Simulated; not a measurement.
# BH₅OSi: a spread of methods and bases

Aim: run BH₅OSi under a spread of inputs, and see what each costs and gives.

The runs use an electronic-structure code, Gaussian basis; the settings change from run to run.

1 further run of the same task is left out (it didn't finish).

### Step 1. The molecule

The geometry comes from an earlier relaxation with PBE0-D4 in a triple-zeta def2 set; it is a stationary point, not always the lowest conformer.

8 atoms, charge 0, spin multiplicity 1.

Atoms are counted from 1 here; the program's logs count them from 0.

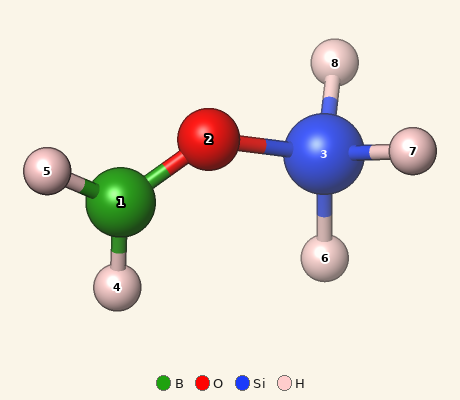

The structure; boron green, oxygen red, silicon blue, hydrogen pink; atoms are numbered from 1 in the order of the file.

### Step 2. SPW92/aug-pcseg-2

Options: charge +1, multiplicity 2.

in.yaml reads:

```yaml
crystal:
  periodic: [false, false, false]
  atoms:
    - {symbol: B, position_ang: [-0.369687, 0.803386, -1.288171]}
    - {symbol: O, position_ang: [0.437364, -0.035848, -0.611657]}
    - {symbol: Si, position_ang: [0.369563, -0.652062, 0.925937]}
    - {symbol: H, position_ang: [-1.356997, 1.246061, -0.759938]}
    - {symbol: H, position_ang: [-0.071709, 1.086387, -2.414060]}
    - {symbol: H, position_ang: [-0.831742, -0.136504, 1.630955]}
    - {symbol: H, position_ang: [1.602072, -0.239441, 1.637471]}
    - {symbol: H, position_ang: [0.313336, -2.129179, 0.823563]}
basis:
  gaussian: {orbitals: aug-pcseg-2}
total_charge: 1
magnetization: {spin_polarized: true, initial_magnetization: 1}
hamiltonian: {xc: {name: SPW92}}
output: {forces: true}
```

Started as:

```console
$ dft run in.yaml --threads 4 --pin off --events-out ev --progress --plain --max-ram 10444MiB
```

Log, cut to the lines that bear on the results:

```text
Functional definition: SPW92
  name "SPW92"
  cite "Dirac, Proc. Camb. Phil. Soc. 26, 376 (1930) doi:10.1017/S0305004100016108"
  cite "Slater, Phys. Rev. 81, 385 (1951) doi:10.1103/PhysRev.81.385"
  cite "Perdew & Wang, Phys. Rev. B 45, 13244 (1992) doi:10.1103/PhysRevB.45.13244"
[...]
1034 factors; their error is unknown
[...]
mean field -10619.70780633 eV, -390.2670635863 hartree, gradient 2.9e-6 eV, S^2 0.751791; 4 other end points of the search recorded, 0 dependent functions left out
[...]
reference -10619.70785645 eV, -390.2670654281 hartree; 16, 15 occupied and 241, 242 virtual orbitals, 1034 factors
Total energy: -10619.70785645 eV, -390.2670654281 hartree
Atom 0 at    -0.369687     0.803386    -1.288171 Å, force     2.419056    -1.982504     0.797687 eV/Å
Atom 1 at     0.437364    -0.035848    -0.611657 Å, force    -2.715145     2.290203    -1.055918 eV/Å
Atom 2 at     0.369563    -0.652062     0.925937 Å, force     1.655021    -1.688575     1.162921 eV/Å
Atom 3 at    -1.356997     1.246061    -0.759938 Å, force    -0.576916     0.379402     0.005626 eV/Å
Atom 4 at    -0.071709     1.086387    -2.414060 Å, force    -0.073747     0.412138    -0.818393 eV/Å
Atom 5 at    -0.831742    -0.136504     1.630955 Å, force    -0.536936     0.383178     0.020857 eV/Å
Atom 6 at     1.602072    -0.239441     1.637471 Å, force     0.052249     0.300619     0.037056 eV/Å
Atom 7 at     0.313336    -2.129179     0.823563 Å, force    -0.223583    -0.094460    -0.149835 eV/Å
Dipole moment:    -0.355362     0.327017    -0.188138 e Å
```

Wall time 6 s (4 threads of Arm Neoverse V2, shared host); peak memory 0.73 GiB.

Largest force 3.706 eV/Å, ⟨S²⟩ 0.752.

### Step 3. wB97X/def2-mTZVPP

Edit in.yaml of step 2 so:

```diff
@@ -12,6 +12,3 @@
 basis:
-  gaussian: {orbitals: aug-pcseg-2}
-total_charge: 1
-magnetization: {spin_polarized: true, initial_magnetization: 1}
-hamiltonian: {xc: {name: SPW92}}
-output: {forces: true}
+  gaussian: {orbitals: def2-mTZVPP}
+hamiltonian: {xc: {name: wB97X}}
```

Same command.

Log, cut to the lines that bear on the results:

```text
Functional definition: wB97X
  name "wB97X"
  cite "Chai & Head-Gordon, J. Chem. Phys. 128, 084106 (2008) doi:10.1063/1.2834918"
  cite "Becke, J. Chem. Phys. 107, 8554 (1997) doi:10.1063/1.475007"
[...]
  # The coefficients of nought are those of the uniform gas.
[...]
      + exact_x_lr(omega)
[...]
      + integral(e_c_pw_opposite_spin*poly(b97_u_opposite, 1, cos1, cos2, cos3, cos4))
859 factors; their error is unknown
261 factors; integrals over basis functions are off by at most 7.9e-6 eV
[...]
mean field -10684.33279549 eV, -392.6419881334 hartree, gradient 3.5e-5 eV, S^2 0.000000; 0 other end points of the search recorded, 0 dependent functions left out
reference -10684.33275701 eV, -392.6419867192 hartree; 16, 16 occupied and 79, 79 virtual orbitals, 859 factors
Total energy: -10684.33275701 eV, -392.6419867192 hartree
```

Run time: 1.3 s. Hardware: 4 threads of Arm Neoverse V2, shared host.

### Step 4. r2SCAN50/STO-3G

Set apart from the defaults: density fitting with cc-pVTZ-jkfit, D4 dispersion.

Edit in.yaml of step 3 so:

```diff
@@ -12,3 +12,3 @@
 basis:
-  gaussian: {orbitals: def2-mTZVPP}
-hamiltonian: {xc: {name: wB97X}}
+  gaussian: {orbitals: STO-3G, fitting: {mean_field: cc-pVTZ-jkfit}}
+hamiltonian: {xc: {name: r2SCAN50}, dispersion: d4}
```

Same command.

Log, cut to the lines that bear on the results:

```text
Functional definition: r2SCAN50
  name "r2SCAN50"
  cite "Bursch, Neugebauer, Ehlert & Grimme, J. Chem. Phys. 156, 134105 (2022) doi:10.1063/5.0086040"
  cite "Furness, Kaplan, Ning, Perdew & Sun, J. Phys. Chem. Lett. 11, 8208 (2020) doi:10.1021/acs.jpclett.0c02405"
  cite "Furness, Kaplan, Ning, Perdew & Sun, J. Phys. Chem. Lett. 11, 9248 (2020) doi:10.1021/acs.jpclett.0c03077"
  parent r2scan
[...]
429 factors; integrals over basis functions are off by at most 8.5e-4 eV
[...]
mean field -10553.63330694 eV, -387.8388705204 hartree, gradient 1.9e-5 eV, S^2 0.000000; 0 other end points of the search recorded, 0 dependent functions left out
reference -10553.63331033 eV, -387.8388706451 hartree; 16, 16 occupied and 8, 8 virtual orbitals, 429 factors
Total energy: -10553.66904747 eV, -387.8401839608 hartree
```

Run time: 0.5 s. Hardware: 4 threads of Arm Neoverse V2, shared host.

### Step 5. BHLYP/cc-pVTZ

Set apart from the defaults: high accuracy.

Edit in.yaml of step 4 so:

```diff
@@ -12,3 +12,5 @@
 basis:
-  gaussian: {orbitals: STO-3G, fitting: {mean_field: cc-pVTZ-jkfit}}
-hamiltonian: {xc: {name: r2SCAN50}, dispersion: d4}
+  gaussian: {orbitals: cc-pVTZ}
+hamiltonian: {xc: {name: BHLYP}}
+accuracy: high
+output: {forces: true}
```

Launched as before.

Log, cut to the lines that bear on the results:

```text
Functional definition: BHLYP
  name "BHLYP"
  cite "Becke, J. Chem. Phys. 98, 1372 (1993) doi:10.1063/1.464304"
  cite "Becke, Phys. Rev. A 38, 3098 (1988) doi:10.1103/PhysRevA.38.3098"
  cite "Lee, Yang & Parr, Phys. Rev. B 37, 785 (1988) doi:10.1103/PhysRevB.37.785"
[...]
2882 factors; integrals over basis functions are off by at most 3.5e-9 eV
[...]
mean field -10684.17964038 eV, -392.6363597870 hartree, gradient 7.7e-8 eV, S^2 0.000000; 0 other end points of the search recorded, 0 dependent functions left out
[...]
reference -10684.17967060 eV, -392.6363608975 hartree; 16, 16 occupied and 148, 148 virtual orbitals, 2882 factors
Total energy: -10684.17967060 eV, -392.6363608975 hartree
Atom 0 at    -0.369687     0.803386    -1.288171 Å, force     0.098947    -0.060039    -0.013152 eV/Å
Atom 1 at     0.437364    -0.035848    -0.611657 Å, force    -0.300265     0.186464     0.039499 eV/Å
Atom 2 at     0.369563    -0.652062     0.925937 Å, force     0.061110    -0.051670     0.025665 eV/Å
Atom 3 at    -1.356997     1.246061    -0.759938 Å, force     0.240001    -0.099172    -0.148736 eV/Å
Atom 4 at    -0.071709     1.086387    -2.414060 Å, force    -0.099754    -0.049821     0.271219 eV/Å
Atom 5 at    -0.831742    -0.136504     1.630955 Å, force     0.181757    -0.076632    -0.110058 eV/Å
Atom 6 at     1.602072    -0.239441     1.637471 Å, force    -0.185629    -0.063042    -0.091962 eV/Å
Atom 7 at     0.313336    -2.129179     0.823563 Å, force     0.003833     0.213912     0.027524 eV/Å
Dipole moment:    -0.034578    -0.058880     0.191062 e Å
```

It took 4.7 s on 4 threads of Arm Neoverse V2, shared host; peak memory 0.66 GiB.

Largest force 0.356 eV/Å, dipole 0.97 D.

### Step 6. r2SCAN0/cc-pVTZ

Edit in.yaml of step 5 so:

```diff
@@ -13,4 +13,3 @@
   gaussian: {orbitals: cc-pVTZ}
-hamiltonian: {xc: {name: BHLYP}}
-accuracy: high
+hamiltonian: {xc: {name: r2SCAN0}}
 output: {forces: true}
```

Launched as before.

Log, cut to the lines that bear on the results:

```text
Functional definition: r2SCAN0
  name "r2SCAN0"
  cite "Bursch, Neugebauer, Ehlert & Grimme, J. Chem. Phys. 156, 134105 (2022) doi:10.1063/5.0086040"
  cite "Furness, Kaplan, Ning, Perdew & Sun, J. Phys. Chem. Lett. 11, 8208 (2020) doi:10.1021/acs.jpclett.0c02405"
  cite "Furness, Kaplan, Ning, Perdew & Sun, J. Phys. Chem. Lett. 11, 9248 (2020) doi:10.1021/acs.jpclett.0c03077"
  parent r2scan
[...]
963 factors; their error is unknown
[...]
mean field -10682.62469314 eV, -392.5792165300 hartree, gradient 9.2e-6 eV, S^2 0.000000; 0 other end points of the search recorded, 0 dependent functions left out
[...]
reference -10682.62470314 eV, -392.5792168974 hartree; 16, 16 occupied and 148, 148 virtual orbitals, 963 factors
Total energy: -10682.62470314 eV, -392.5792168974 hartree
Atom 0 at    -0.369687     0.803386    -1.288171 Å, force     0.046916    -0.035726     0.012230 eV/Å
Atom 1 at     0.437364    -0.035848    -0.611657 Å, force    -0.129676     0.098129    -0.024324 eV/Å
Atom 2 at     0.369563    -0.652062     0.925937 Å, force     0.016627    -0.013986     0.008309 eV/Å
Atom 3 at    -1.356997     1.246061    -0.759938 Å, force     0.109407    -0.049096    -0.059115 eV/Å
Atom 4 at    -0.071709     1.086387    -2.414060 Å, force    -0.040285    -0.028434     0.127954 eV/Å
Atom 5 at    -0.831742    -0.136504     1.630955 Å, force     0.071065    -0.030167    -0.042690 eV/Å
Atom 6 at     1.602072    -0.239441     1.637471 Å, force    -0.076520    -0.027820    -0.036032 eV/Å
Atom 7 at     0.313336    -2.129179     0.823563 Å, force     0.002466     0.087100     0.013668 eV/Å
Dipole moment:    -0.021846    -0.067249     0.190420 e Å
```

It took 1.8 s on 4 threads of Arm Neoverse V2, shared host.

Largest force 0.164 eV/Å, dipole 0.98 D.

### Step 7. PBE-QIDH/aug-cc-pVDZ

Set apart from the defaults: unrestricted orbitals.

Edit in.yaml of step 6 so:

```diff
@@ -12,4 +12,4 @@
 basis:
-  gaussian: {orbitals: cc-pVTZ}
-hamiltonian: {xc: {name: r2SCAN0}}
-output: {forces: true}
+  gaussian: {orbitals: aug-cc-pVDZ}
+magnetization: {spin_polarized: true, initial_magnetization: 0}
+hamiltonian: {xc: {name: PBE-QIDH}}
```

Same command.

Log, cut to the lines that bear on the results:

```text
Functional definition: PBE-QIDH
  name "PBE-QIDH"
  cite "Brémond, Sancho-García, Pérez-Jiménez & Adamo, J. Chem. Phys. 141, 031101 (2014) doi:10.1063/1.4890314"
  cite "Perdew, Burke & Ernzerhof, Phys. Rev. Lett. 77, 3865 (1996) doi:10.1103/PhysRevLett.77.3865"
[...]
1144 factors; integrals over basis functions are off by at most 6.4e-4 eV
[...]
mean field -10669.88164715 eV, -392.1109182271 hartree, gradient 2.8e-6 eV, S^2 0.000000; 0 other end points of the search recorded, 0 dependent functions left out
7 core orbitals not correlated: weight in the atoms' cores, before any rotation towards them, 1.000 or more for the frozen orbitals, at most 0.000 for the correlated occupied ones
reference -10669.88167060 eV, -392.1109190890 hartree; 9, 9 occupied and 102, 102 virtual orbitals, 1144 factors
second order -12.10488894 eV of doubles, -0.00000000 eV of singles
Total energy: -10673.91663358 eV, -392.2592012435 hartree
```

Run time: 1.6 s. Hardware: 4 threads of Arm Neoverse V2, shared host.

⟨S²⟩ 0.000.

### Step 8. SVWN5/def2-SVPD

Options: unrestricted orbitals, the search for lower states set to light.

Edit in.yaml of step 7 so:

```diff
@@ -12,4 +12,5 @@
 basis:
-  gaussian: {orbitals: aug-cc-pVDZ}
+  gaussian: {orbitals: def2-SVPD}
 magnetization: {spin_polarized: true, initial_magnetization: 0}
-hamiltonian: {xc: {name: PBE-QIDH}}
+hamiltonian: {xc: {name: SVWN5}}
+scf: {lower_state_search: light}
```

The command is unchanged.

Log:

```text
Functional definition: SVWN5
  name "SVWN5"
  cite "Dirac, Proc. Camb. Phil. Soc. 26, 376 (1930) doi:10.1017/S0305004100016108"
  cite "Slater, Phys. Rev. 81, 385 (1951) doi:10.1103/PhysRev.81.385"
  cite "Vosko, Wilk & Nusair, Can. J. Phys. 58, 1200 (1980) doi:10.1139/p80-159"
  exchange = slater_x
  correlation = vwn5_c
892 factors; their error is unknown
mean field evaluation 1: about -10618.5655 eV, gradient 3.8e1 eV
mean field evaluation 2: about -10588.4224 eV, gradient 9.3e1 eV
mean field evaluation 4: about -10624.1376 eV, gradient 4.1e0 eV
mean field evaluation 8: about -10624.2300 eV, gradient 2.7e-2 eV
mean field -10624.20918390 eV, -390.4324861606 hartree, gradient 5.0e-5 eV, S^2 0.000000; 0 other end points of the search recorded, 0 dependent functions left out
reference -10624.20922411 eV, -390.4324876383 hartree; 16, 16 occupied and 91, 91 virtual orbitals, 892 factors
Total energy: -10624.20922411 eV, -390.4324876383 hartree
```

It took 0.45 s on 4 threads of Arm Neoverse V2, shared host.

⟨S²⟩ 0.000.

### Step 9. SPW92/pcseg-2

This run has density fitting with cc-pVTZ-jkfit, the search for lower states set to full.

Edit in.yaml of step 8 so:

```diff
@@ -12,5 +12,5 @@
 basis:
-  gaussian: {orbitals: def2-SVPD}
-magnetization: {spin_polarized: true, initial_magnetization: 0}
-hamiltonian: {xc: {name: SVWN5}}
-scf: {lower_state_search: light}
+  gaussian: {orbitals: pcseg-2, fitting: {mean_field: cc-pVTZ-jkfit}}
+hamiltonian: {xc: {name: SPW92}}
+scf: {lower_state_search: full}
+output: {forces: true}
```

Same command.

Log, cut to the lines that bear on the results:

```text
Functional definition: SPW92
  name "SPW92"
  cite "Dirac, Proc. Camb. Phil. Soc. 26, 376 (1930) doi:10.1017/S0305004100016108"
  cite "Slater, Phys. Rev. 81, 385 (1951) doi:10.1103/PhysRev.81.385"
  cite "Perdew & Wang, Phys. Rev. B 45, 13244 (1992) doi:10.1103/PhysRevB.45.13244"
[...]
429 factors; integrals over basis functions are off by at most 8.2e-1 eV
[...]
mean field -10630.19178288 eV, -390.6523426181 hartree, gradient 6.9e-5 eV, S^2 0.000000; 0 other end points of the search recorded, 0 dependent functions left out
[...]
reference -10630.19183855 eV, -390.6523446637 hartree; 16, 16 occupied and 148, 148 virtual orbitals, 429 factors
Total energy: -10630.19183855 eV, -390.6523446637 hartree
Atom 0 at    -0.369687     0.803386    -1.288171 Å, force     0.235619    -0.244851     0.199856 eV/Å
Atom 1 at     0.437364    -0.035848    -0.611657 Å, force    -0.126917     0.132308    -0.108157 eV/Å
Atom 2 at     0.369563    -0.652062     0.925937 Å, force     0.002103     0.059227    -0.138777 eV/Å
Atom 3 at    -1.356997     1.246061    -0.759938 Å, force    -0.170662     0.053174     0.145095 eV/Å
Atom 4 at    -0.071709     1.086387    -2.414060 Å, force     0.080518     0.029243    -0.196051 eV/Å
Atom 5 at    -0.831742    -0.136504     1.630955 Å, force    -0.155268     0.078057     0.064234 eV/Å
Atom 6 at     1.602072    -0.239441     1.637471 Å, force     0.139069     0.052120     0.062334 eV/Å
Atom 7 at     0.313336    -2.129179     0.823563 Å, force    -0.004462    -0.159278    -0.028533 eV/Å
Dipole moment:    -0.011042    -0.090070     0.226378 e Å
```

Wall time 0.45 s (4 threads of Arm Neoverse V2, shared host).

Largest force 0.394 eV/Å, dipole 1.17 D.

### Step 10. RPA/def2-SVPD

Edit in.yaml of step 9 so:

```diff
@@ -12,5 +12,4 @@
 basis:
-  gaussian: {orbitals: pcseg-2, fitting: {mean_field: cc-pVTZ-jkfit}}
-hamiltonian: {xc: {name: SPW92}}
-scf: {lower_state_search: full}
-output: {forces: true}
+  gaussian: {orbitals: def2-SVPD}
+hamiltonian: {xc: {name: r2SCAN}}
+correlation: {method: rpa}
```

Same command.

Log, cut to the lines that bear on the results:

```text
Functional definition: r2SCAN
  name "r2SCAN"
  cite "Furness, Kaplan, Ning, Perdew & Sun, J. Phys. Chem. Lett. 11, 8208 (2020) doi:10.1021/acs.jpclett.0c02405"
  cite "Furness, Kaplan, Ning, Perdew & Sun, J. Phys. Chem. Lett. 11, 9248 (2020) doi:10.1021/acs.jpclett.0c03077"
  parent r2scan
[...]
1045 factors; integrals over basis functions are off by at most 9.5e-4 eV
[...]
mean field -10677.02996474 eV, -392.3736140533 hartree, gradient 3.8e-7 eV, S^2 0.000000; 0 other end points of the search recorded, 0 dependent functions left out
7 core orbitals not correlated: weight in the atoms' cores, before any rotation towards them, 1.000 or more for the frozen orbitals, at most 0.000 for the correlated occupied ones
reference -10647.17460745 eV, -391.2764499098 hartree; 9, 9 occupied and 91, 91 virtual orbitals, 1045 factors
Total energy: -10664.80571564 eV, -391.9243811849 hartree
```

Wall time 1.9 s (4 threads of Arm Neoverse V2, shared host).

### Step 11. All runs side by side

| level | charge | multiplicity | geometry | functions | energy (eV) | time |
| --- | --- | --- | --- | --- | --- | --- |
| SPW92/aug-pcseg-2 | 1 | 2 | relaxed | 257 | -10619.708 | 6 s |
| wB97X/def2-mTZVPP | 0 | 1 | relaxed | 95 | -10684.333 | 1.3 s |
| r2SCAN50/STO-3G | 0 | 1 | relaxed | 24 | -10553.669 | 0.5 s |
| BHLYP/cc-pVTZ | 0 | 1 | relaxed | 164 | -10684.180 | 4.7 s |
| r2SCAN0/cc-pVTZ | 0 | 1 | relaxed | 164 | -10682.625 | 1.8 s |
| PBE-QIDH/aug-cc-pVDZ | 0 | 1 | relaxed | 118 | -10673.917 | 1.6 s |
| SVWN5/def2-SVPD | 0 | 1 | relaxed | 107 | -10624.209 | 0.45 s |
| SPW92/pcseg-2 | 0 | 1 | relaxed | 164 | -10630.192 | 0.45 s |
| RPA/def2-SVPD | 0 | 1 | relaxed | 107 | -10664.806 | 1.9 s |

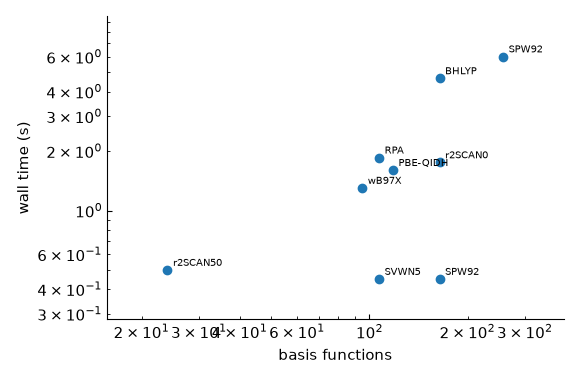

Wall time against the number of basis functions (shared host).

### Step 12. Outcome

| quantity | value |
| --- | --- |
| runs | 9 |
| quickest | SVWN5/def2-SVPD, 0.45 s |
| slowest | SPW92/aug-pcseg-2, 6 s |
| spread of total energies, same state and geometry | 130.7 eV |
| dipole, same state and geometry | 0.97 to 1.17 D |

**Reading.** Run time spans a factor of 13, from SVWN5/def2-SVPD to SPW92/aug-pcseg-2. The jobs differ in tasks and options as well as level. Total energies at one charge and spin differ by 131 eV between levels, so only differences within one level mean anything. At the PBE0-D4/def2-TZVP geometry and in the same state, runs without warnings or point charges leave forces up to 0.39 eV/Å (SPW92/pcseg-2). At that geometry and state the dipole changes by 20 % between the lowest and highest value.
